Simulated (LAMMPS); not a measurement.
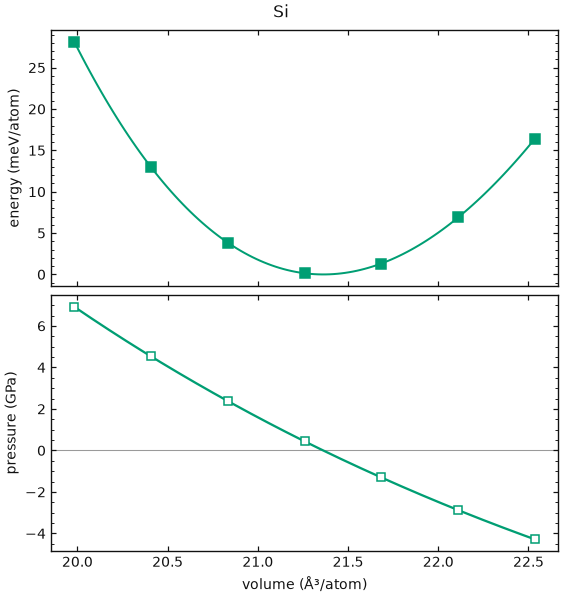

The plot gives the computed energy and pressure against volume for Si, space group I4/mmm (No. 139).

Cell as given: a = 5.081 Å, b = 5.081 Å, c = 5.081 Å, α = 98.23°, β = 98.23°, γ = 135.53°; 4 atoms.

Computed with LAMMPS 22 Jul 2025 update 4: interatomic potential or force field; energies at scaled volumes of the given cell, shape and fractions fixed unless a setting frees them, counted from the fit's minimum, third-order Birch-Murnaghan fit.

```
   setting        value
    method      Tersoff
potentials  SiC.tersoff
```

Q: What equilibrium volume and bulk modulus follow from the curve?

A: A third-order Birch–Murnaghan fit gives V0 = 21.36 Å³/atom, B0 = 89.8 GPa and B′ = 4.3.

Q: How does the pressure vary with volume?

A: It falls from 6.92 GPa at volume 19.98 Å³/atom to −4.28 GPa at 22.53 Å³/atom, and changes sign near 21.37 Å³/atom.

Keep in mind: shape and atomic fractions are frozen while scaling, which makes layered, chain and framework solids too stiff.

Run time: the LAMMPS run behind this took 0.16 s (wall time) on one thread of Intel Xeon 6975P-C (Granite Rapids). The command was `lmp -in in.lammps -log none -nocite`. The host was shared with other jobs.
